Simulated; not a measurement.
## SF6 (Im-3m): phonons and vibrational spectra

Aim: the phonons of SF6 (Im-3m) at a cell relaxed beforehand at this level.

Program: an electronic-structure code. Level of theory: DFT PBEsol, scalar-relativistic, plane waves, PAW. Results are calculated unless marked as measured.

**1. Starting point**

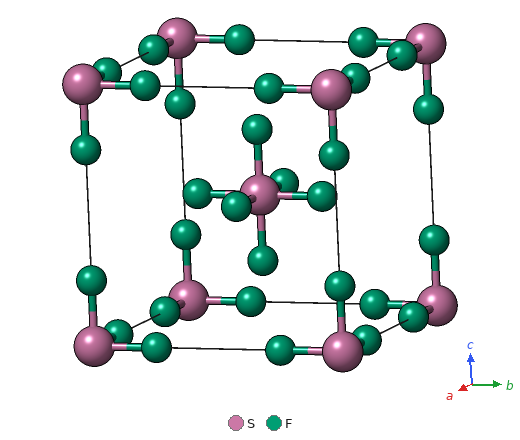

Start, viewed slightly off an axis; sulfur pink, fluorine teal. This picture shows the conventional cell, with its axes. Some periodic images of atoms are drawn too.

Coordinates:

```cif
data_structure
_symmetry_space_group_name_H-M 'P 1'
_symmetry_Int_Tables_number 1
_cell_length_a 5.4741
_cell_length_b 5.4741
_cell_length_c 5.4741
_cell_angle_alpha 109.471
_cell_angle_beta 109.471
_cell_angle_gamma 109.471
_cell_volume 126.27
loop_
_atom_site_label
_atom_site_type_symbol
_atom_site_fract_x
_atom_site_fract_y
_atom_site_fract_z
_atom_site_occupancy
S1 S 0.00000 0.00000 0.00000 1
F2 F 0.74972 0.74972 0.00000 1
F3 F 0.25028 0.25028 0.00000 1
F4 F 0.00000 0.25028 0.25028 1
F5 F 0.00000 0.74972 0.74972 1
F6 F 0.74972 0.00000 0.74972 1
F7 F 0.25028 0.00000 0.25028 1
```

**2. Linear response at the zone centre**

The cell comes from relaxations at this level that are not shown. The zone centre is the only wavevector solved here; it holds the modes that light can see, as far as symmetry allows. The response to a homogeneous field gives the Born charges and the dielectric tensor, and its change with displacement the Raman tensors.

Input file input.yaml:

```yaml
crystal:
  lattice:
    - [-3.1604623201, 3.1604623201, 3.1604623201]
    - [3.1604623201, -3.1604623201, 3.1604623201]
    - [3.1604623201, 3.1604623201, -3.1604623201]
  atoms:
    - { symbol: S, position: [0.0, 0.0, 0.0] }
    - { symbol: F, position: [0.7497239877, 0.7497239877, 0.0] }
    - { symbol: F, position: [0.2502760123, 0.2502760123, 0.0] }
    - { symbol: F, position: [0.0, 0.2502760123, 0.2502760123] }
    - { symbol: F, position: [0.0, 0.7497239877, 0.7497239877] }
    - { symbol: F, position: [0.7497239877, 0.0, 0.7497239877] }
    - { symbol: F, position: [0.2502760123, 0.0, 0.2502760123] }
kpoints:
  mp_grid: { grid: [4, 4, 4] }
hamiltonian:
  xc: pbesol
scf:
  occupations: { method: fixed }
output:
  eigenvalues: true
phonons:
  method: dfpt
  dielectric: true
  rigid_motions: translations
  raman: true
```

Launch:

```bash
dft run input.yaml --threads 4 --pin off --max-ram 7168MiB --backend cpu --events-out ev --progress --plain --runs-dir out
```

Numbers of over 12 decimals in the logs are rounded to 6 here.

The program printed:

```text
Engine: dft, x86_64-unknown-linux-gnu
Pseudopotentials: kind: paw
Pseudopotential: S, paw, valence charge 6, recommended cutoff 420 eV (normal), S.paw
Pseudopotential: F, paw, valence charge 7, recommended cutoff 420 eV (normal), F.paw
Functional definition: PBEsol
  exchange = pbesol_x
  correlation = pbesol_c
Crystal: 7 atoms, lattice volume = 126.273 Å³
Basis set: ecut = 420 eV, 2491 PW (Γ), exchange–correlation on 80×80×80 points (8 copies of the dense FFT grid, shifted against one another)
Bands: 31, of which v1, the nominal top of the filled ones, is band 24 counted from 1 (23 counted from 0)
Symmetry: 48 space group operations
k-points: 24 of 64 (irreducible under 2 space group operations, time reversal used)
Non-local potential: S, projectors of the file, l = 0: 2, l = 1: 2, l = 2: 2
Non-local potential: F, projectors of the file, l = 0: 2, l = 1: 2, l = 2: 1
PAW form: soft (Blöchl's): semilocal exchange-correlation on the pseudo side does not see the compensation charge
PAW frozen core: S, regenerated for the run's functional, and the local potential with it (the file was generated under x = pbe(κ = 0.804, μ = 0.219515), c = pbe(β = 0.066725))
PAW frozen core: F, regenerated for the run's functional, and the local potential with it (the file was generated under x = pbe(κ = 0.804, μ = 0.219515), c = pbe(β = 0.066725))
PAW one-centre angular grid: S, 110 points (default); XC on 64 Gauss nodes
PAW one-centre angular grid: F, 110 points (default); XC on 64 Gauss nodes
Initial density: superposition of atomic densities (neutral atoms: chi_scale 0, normalization atom), corrected by the library's trained network
Initial wavefunctions: pseudopotential atomic-orbital guess
Functional: x = pbesol(κ = 0.804, μ = 0.123457), c = pbesol(β = 0.046)
SCF iter   1: F=—  HF=-5683.877121 eV  |F-HF|=—  |Δ(HF+E_count)|=         —  Δρ=1.10e-2  dr2=6.56e-2  ethr=1.77e-3  ⟨swp⟩=4.3  Hψ=3308  notcnv=0  defer=117
preconditioner: auto → Resta (q_TF=auto, 2.322 Å⁻¹)  ε∞=2.4  [insulator: Δε(μ)=6.423 eV  Ē_g=19.019 eV  n_scr=18 (ndim 8)  ℏωp=22.9 eV  f_vac=0.460  ε∞_Penn≈2.4]
SCF iter   2: F=—  HF=-5683.863133 eV  |F-HF|=—  |Δ(HF+E_count)|=   1.40e-2  Δρ=2.88e-3  dr2=4.61e-3  ethr=1.37e-4  ⟨swp⟩=2.2  Hψ=1369  notcnv=0  defer=116
SCF iter   3: F=—  HF=-5683.864574 eV  |F-HF|=—  |Δ(HF+E_count)|=   1.44e-3  Δρ=1.44e-3  dr2=8.23e-4  ethr=9.60e-6  ⟨swp⟩=2.2  Hψ=1115  notcnv=0  defer=118
SCF iter   4: F=—  HF=-5683.864900 eV  |F-HF|=—  |Δ(HF+E_count)|=   3.27e-4  Δρ=1.87e-4  dr2=2.89e-5  ethr=1.71e-6  ⟨swp⟩=2.8  Hψ=1309  notcnv=0  defer=116
SCF iter   5: F=—  HF=-5683.864916 eV  |F-HF|=—  |Δ(HF+E_count)|=   1.58e-5  Δρ=3.91e-5  dr2=1.81e-6  ethr=6.03e-8  ⟨swp⟩=2.2  Hψ=1179  notcnv=0  defer=108
SCF iter   6: F=—  HF=-5683.864916 eV  |F-HF|=—  |Δ(HF+E_count)|=   6.76e-8  Δρ=4.57e-6  dr2=2.05e-8  ethr=3.76e-9  ⟨swp⟩=2.8  Hψ=1356  notcnv=0  defer=90
SCF iter   7: F=—  HF=-5683.864916 eV  |F-HF|=—  |Δ(HF+E_count)|=   3.42e-8  Δρ=9.68e-7  dr2=8.78e-10  ethr=4.27e-11  ⟨swp⟩=2.2  Hψ=1158  notcnv=0  defer=90
SCF iter   8: F=-5683.864916 eV  HF=-5683.864916 eV  |F-HF|=4.73e-11  |Δ(HF+E_count)|=   1.64e-9  Δρ=9.35e-8  dr2=1.14e-11  ethr=1.00e-12  ⟨swp⟩=12.5  Hψ=4990  notcnv=0
SCF 1 converged in 8 iterations: F = -5683.864916 eV  dr2 = 1.14e-11
[...]
DFPT response loops at Γ: preconditioner auto → none (the input reference at scf.mixing.eps_inf says where Resta's filter doesn't serve); β = 0.50; Broyden in place of MSR1
── the response to a field inside a basis, on 4×4×4 k-points: an SCF that follows is theirs, and a resumed run solves both again ──
Bands: 25, of which v1, the nominal top of the filled ones, is band 24 counted from 1 (23 counted from 0)
k-points: 6 of 64
[...]
Eigensolver: Dense (6 Hₖ)
[...]
SCF 1 converged in 6 iterations: F = -5683.838044 eV  dr2 = 9.10e-11
[...]
ε∞ (high-frequency dielectric tensor):
        1.577929     0.000000     0.000000
       -0.000000     1.577929    -0.000000
       -0.000000    -0.000000     1.577929
  softest optical mode at Γ: -11.30 cm⁻¹; the repairs (sum rule, projections) moved no ω² at Γ by more than (1.76 cm⁻¹)²
  Born effective charges Z* (e; rows j = field, columns β = displacement):
    site 0:
         3.73797   -0.00000   -0.00000
         0.00000    3.73797   -0.00000
         0.00000   -0.00000    3.73797
    site 1:
        -0.41679    0.00000    0.00000
         0.00000   -0.41679   -0.00000
        -0.00000    0.00000   -1.03541
    site 2:
        -0.41679    0.00000    0.00000
         0.00000   -0.41679    0.00000
         0.00000   -0.00000   -1.03541
    site 3:
        -1.03541    0.00000   -0.00000
        -0.00000   -0.41679    0.00000
[...]
site 4:
[...]
site 5:
[...]
-0.00000   -1.03541   -0.00000
        -0.00000   -0.00000   -0.41679
    site 6:
        -0.41679    0.00000   -0.00000
         0.00000   -1.03541   -0.00000
         0.00000   -0.00000   -0.41679
  Z* charge neutrality: 2.387e-5 e pre-enforcement
  k-mesh period / interband length: 21.9 Å / 0.76 Å = 29.00 at k = (0.0000, 0.0000, 0.0000), direct gap 6.440 eV — 14 or more, which is no proof of convergence
  Raman tensors (in the event stream and the table raman_tensors.tsv): an entry may err by 6.8e-3 Å², one of the second-order susceptibility by 9.6e-21 pm/V (basis, points and sum rule); their sum over the sites missed zero by 1.333e-15 Å² ahead of its enforcement
  optical modes at Γ without the LO–TO term, one row a degenerate level:
      ω (cm⁻¹)  modes    IR ((D/Å)²/amu)  static Raman (Å⁴/amu)  depolarisation
        -11.30      3             0.0000                 0.0000               —
        322.09      3             0.0000                 0.0000               —
        488.74      3             0.0000                 6.4893           0.750
        570.75      3             2.4884                 0.0000               —
        600.08      2             0.0000                11.4382           0.750
        725.87      1             0.0000                46.2103           0.000
        863.36      3            38.0185                 0.0000               —
  optical modes at Γ + LO–TO along q̂ = [1.0000, 0.0000, 0.0000]:
      ω (cm⁻¹)  modes    IR ((D/Å)²/amu)  static Raman (Å⁴/amu)  depolarisation
        -11.30      3             0.0000                 0.0000               —
        322.09      3             0.0000                 0.0000               —
        488.74      3             0.0000                 6.4893           0.750
        570.75      2             1.6590                 0.0000               —
        576.58      1             0.4681                 0.0000               —
        600.08      2             0.0000                11.4382           0.750
        725.87      1             0.0000                46.2103           0.000
        863.36      2            25.3457                 0.0000               —
        939.81      1            13.0342                 0.0000               —
  optical modes at Γ + LO–TO along q̂ = [0.0000, 1.0000, 0.0000]:
      ω (cm⁻¹)  modes    IR ((D/Å)²/amu)  static Raman (Å⁴/amu)  depolarisation
        -11.30      3             0.0000                 0.0000               —
        322.09      3             0.0000                 0.0000               —
        488.74      3             0.0000                 6.4893           0.750
        570.75      2             1.6590                 0.0000               —
        576.58      1             0.4681                 0.0000               —
        600.08      2             0.0000                11.4382           0.750
        725.87      1             0.0000                46.2103           0.000
[...]
optical modes at Γ + LO–TO along q̂ = [0.0000, 0.0000, 1.0000]:
      ω (cm⁻¹)  modes    IR ((D/Å)²/amu)  static Raman (Å⁴/amu)  depolarisation
[...]
322.09      3             0.0000                 0.0000               —
        488.74      3             0.0000                 6.4893           0.750
        570.75      2             1.6590                 0.0000               —
        576.58      1             0.4681                 0.0000               —
        600.08      2             0.0000                11.4382           0.750
        725.87      1             0.0000                46.2103           0.000
        863.36      2            25.3457                 0.0000               —
        939.81      1            13.0342                 0.0000               —
[key lines of the parts left out:]
SCF converged after 8 iterations
Free energy (F): -5683.864916 eV
Fermi energy:    -3.906925 eV
```

It took 57 s on 4 threads of Intel Xeon Platinum 8488C (Sapphire Rapids), shared host; peak memory 1.5 GiB; 3.2 min of CPU time.

The column dr2 measures how far the density is from self-consistency, as an energy; F and HF (Harris–Foulkes) agree once it is small.

A gap read on the k-mesh alone can miss the band edges.

This step gave:

```yaml
gap_on_the_k_mesh: 6.440 eV
volume_per_atom: 18.04 Å³
sum_rule_residual_before_enforcement: 7.81e-5 eV/Å²
miss_of_the_charge_sum_rule: 2.39e-5 e
point_group: m-3m
highest_optical_mode_at_the_zone_centre_no_lo_to_term: 863.4 cm⁻¹
lowest_optical_zone_centre_mode: -11.3 cm⁻¹
mean_high_frequency_dielectric_constant: 1.578
largest_born_charge_third_of_the_trace: 3.738 e
top_of_the_zone_centre_spectrum_with_the_field: 939.8 cm⁻¹
```

Without the LO-TO term. Patterns of degenerate modes are one choice out of their space. Modes at Γ, with each element's share of the kinetic energy (negative means imaginary):

| mode | frequency (cm⁻¹) | symmetry | S % | F % |
| --- | --- | --- | --- | --- |
| 1 | -11.3 | T1g | 0 | 100 |
| 2 | -11.3 | T1g | 0 | 100 |
| 3 | -11.3 | T1g | 0 | 100 |
| 4 | 0.0 | acoustic | 22 | 78 |
| 5 | 0.0 | acoustic | 22 | 78 |
| 6 | 0.0 | acoustic | 22 | 78 |
| 7 | 322.1 | T2u | 0 | 100 |
| 8 | 322.1 | T2u | 0 | 100 |
| 9 | 322.1 | T2u | 0 | 100 |
| 10 | 488.7 | T2g | 0 | 100 |
| 11 | 488.7 | T2g | 0 | 100 |
| 12 | 488.7 | T2g | 0 | 100 |
| 13 | 570.8 | T1u | 16 | 84 |
| 14 | 570.8 | T1u | 16 | 84 |
| 15 | 570.8 | T1u | 16 | 84 |
| 16 | 600.1 | Eg | 0 | 100 |
| 17 | 600.1 | Eg | 0 | 100 |
| 18 | 725.9 | A1g | 0 | 100 |
| 19 | 863.4 | T1u | 62 | 38 |
| 20 | 863.4 | T1u | 62 | 38 |
| 21 | 863.4 | T1u | 62 | 38 |

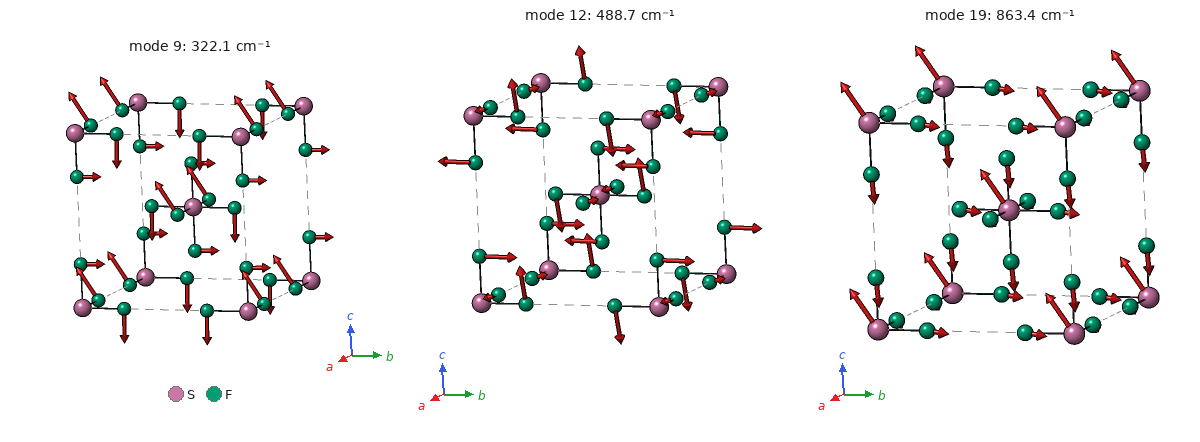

Displacement patterns of modes 9, 12 and 19 at Γ; arrows are exaggerated. Some periodic images of atoms are drawn too.

Optical modes at the zone centre, without and with the macroscopic field of the longitudinal modes; each column is sorted by frequency, so a row need not hold one and the same mode. Modes with and without the field, by row:

| rank among optical modes | no field (cm⁻¹) | q along (1, 0, 0) (cm⁻¹) |
| --- | --- | --- |
| 1 | -11.3 | -11.3 |
| 2 | -11.3 | -11.3 |
| 3 | -11.3 | -11.3 |
| 4 | 322.1 | 322.1 |
| 5 | 322.1 | 322.1 |
| 6 | 322.1 | 322.1 |
| 7 | 488.7 | 488.7 |
| 8 | 488.7 | 488.7 |
| 9 | 488.7 | 488.7 |
| 10 | 570.8 | 570.8 |
| 11 | 570.8 | 570.8 |
| 12 | 570.8 | 576.6 |
| 13 | 600.1 | 600.1 |
| 14 | 600.1 | 600.1 |
| 15 | 725.9 | 725.9 |
| 16 | 863.4 | 863.4 |
| 17 | 863.4 | 863.4 |
| 18 | 863.4 | 939.8 |

Born charge (rows field, columns displacement) (e), principal values of the symmetric part by kind of site:

| atom | atoms with these values | low | middle | high | mean |
| --- | --- | --- | --- | --- | --- |
| S1 | 1 | 3.74 | 3.74 | 3.74 | 3.74 |
| F2 | 6 | -1.04 | -0.42 | -0.42 | -0.62 |

In full for S1:

```
3.74 0.00 0.00
0.00 3.74 0.00
0.00 0.00 3.74
```

High-frequency dielectric tensor:

```
1.58 0.00 0.00
0.00 1.58 0.00
0.00 0.00 1.58
```

Transverse modes; imaginary modes are left out. Lines of the infrared spectrum (strongest = 100):

| position (cm⁻¹) | label | relative intensity |
| --- | --- | --- |
| 322 | T2u | 0.0 |
| 489 | T2g | 0.0 |
| 571 | T1u | 6.5 |
| 600 | Eg | 0.0 |
| 726 | A1g | 0.0 |
| 863 | T1u | 100 |

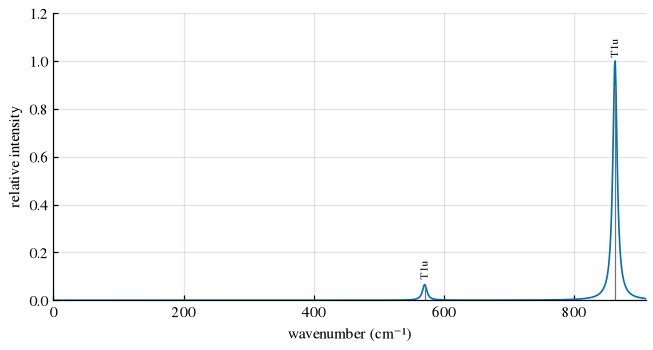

The infrared spectrum, broadened with Lorentzians of width 8 cm⁻¹; bars mark the lines.

Activity x (w_L - w)^4 (n + 1)/w, 532 nm, 300 K; imaginary modes are left out; modes without the macroscopic field alone. Raman lines, with heights relative to the strongest:

| position (cm⁻¹) | label | relative intensity |
| --- | --- | --- |
| 322 | T2u | 0.0 |
| 489 | T2g | 24 |
| 571 | T1u | 0.0 |
| 600 | Eg | 32 |
| 726 | A1g | 100 |
| 863 | T1u | 0.0 |

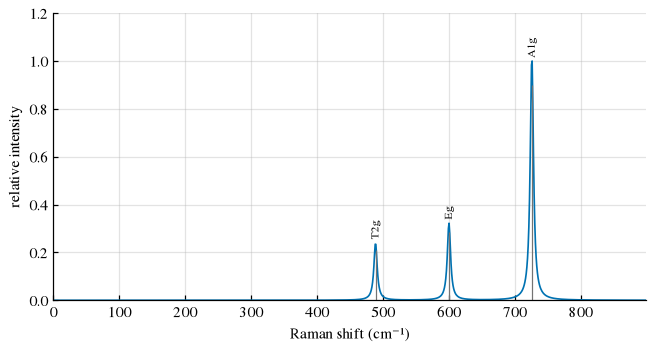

The Raman spectrum, broadened with Lorentzians of width 6 cm⁻¹; bars mark the lines.

Before it was imposed, the acoustic sum rule was missed by 7.8e-5 eV/Å² and the charge sum rule by 2.4e-5 e. Small misses are needed for a sound result but don't prove that mesh and cutoff are converged. The lowest optical mode is imaginary, 11.3i cm⁻¹, so the energy falls along it.

**3. Another isotope**

An isotope changes the mass and not the force constants, so no new electronic calculation is needed; the shifts show which modes move this element.

The same force constants with the mass of S changed from 32.060 to 33.968 u (phonopy, no LO-TO term). Both lists are sorted by frequency; levels can cross, so a row need not hold one and the same mode. Modes under 3 cm⁻¹ are left out. Isotope shifts, by row:

| q | rank | natural mass (cm⁻¹) | changed mass (cm⁻¹) |
| --- | --- | --- | --- |
| 0 0 0 | 1 | -11.3 | -11.3 |
| 0 0 0 | 2 | -11.3 | -11.3 |
| 0 0 0 | 3 | -11.3 | -11.3 |
| 0 0 0 | 7 | 322.1 | 322.1 |
| 0 0 0 | 8 | 322.1 | 322.1 |
| 0 0 0 | 9 | 322.1 | 322.1 |
| 0 0 0 | 10 | 488.7 | 488.7 |
| 0 0 0 | 11 | 488.7 | 488.7 |
| 0 0 0 | 12 | 488.7 | 488.7 |
| 0 0 0 | 13 | 570.8 | 568 |
| 0 0 0 | 14 | 570.8 | 568 |
| 0 0 0 | 15 | 570.8 | 568 |
| 0 0 0 | 16 | 600.1 | 600.1 |
| 0 0 0 | 17 | 600.1 | 600.1 |
| 0 0 0 | 18 | 725.9 | 725.9 |
| 0 0 0 | 19 | 863.4 | 848.2 |
| 0 0 0 | 20 | 863.4 | 848.2 |
| 0 0 0 | 21 | 863.4 | 848.2 |

A mode of this element alone would shift by -2.85 %. The highest zone-centre frequency without the field goes from 863.4 to 848.2 cm⁻¹ (-1.8 %).

**4. Outcome**

```json
{
  "space group (within 0.01 Å)": "Im-3m",
  "volume per atom": "18.0 Å³",
  "gap on the k-mesh": "6.44 eV",
  "highest optical mode at the zone centre (no LO-TO term)": "863 cm⁻¹",
  "top of the zone-centre spectrum with the field": "940 cm⁻¹",
  "lowest optical zone-centre mode": "-11.3 cm⁻¹",
  "mean high-frequency dielectric constant": "1.58",
  "largest Born charge (third of the trace)": "3.74 e",
  "imaginary modes at Γ (the only wavevector solved)": "yes"
}
```

A zone-centre mode is imaginary (11.3i cm⁻¹), so this structure is not a minimum of the energy. Without the field, the optical modes at Γ span -11 to 863 cm⁻¹ (negative means imaginary). The dispersion is not part of this account. With the macroscopic field of the longitudinal modes the top of the zone-centre spectrum lies at 940 cm⁻¹, against 863 cm⁻¹ without it. Among the real modes, the strongest infrared line is at 863 cm⁻¹. Averaged over orientations, the strongest Raman line at 532 nm and 300 K is at 726 cm⁻¹. Molecules or layers are held here by dispersion, which a functional without a dispersion term lacks, so the volume and the soft modes are poorly fixed (LDA binds such crystals far too tightly, GGAs too loosely). These are harmonic frequencies at zero temperature: anharmonic shifts, linewidths and thermal expansion are left out.

[Logs are printed without paths, hosts, clocks, repeated set-up lines and the standing remarks that a program may print on its own settings, such as how far it seeks lower states.]

[Hosts, paths, dates, database ids (printed as entryN), source tags and the programs' standing remarks are cut or masked in the printed files.]
